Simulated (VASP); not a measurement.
# Atomic motion in the optical modes of ZrSe₃

ZrSe₃ (space group P2₁/m, No. 11). Drawn are three of the zone-centre modes. The arrows give direction and relative size of each atom's displacement. Modes computed with r²SCAN in VASP (4 × 6 × 4 k-points), at the computed lattice constants.

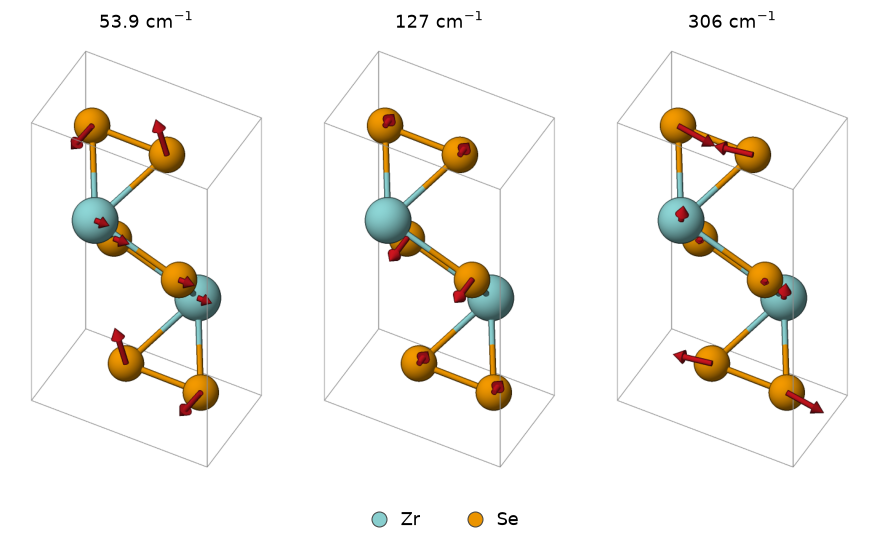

The mode at 53.9 cm⁻¹: Se has 93 % of the kinetic energy. The mode at 127 cm⁻¹: Se has 100 % of the kinetic energy. The mode at 306 cm⁻¹: Se has 90 % of the kinetic energy.

Its layers are held together partly by dispersion forces, which r²SCAN leaves out, so spacings and soft modes between them are uncertain.

Measured cost: 17 min on 8 MPI ranks of Intel Xeon 6975P-C (Granite Rapids), shared host (VASP, finite displacements, r2SCAN, ZrSe3, 8 atoms, k-mesh 4×6×4, cutoff 450 eV).
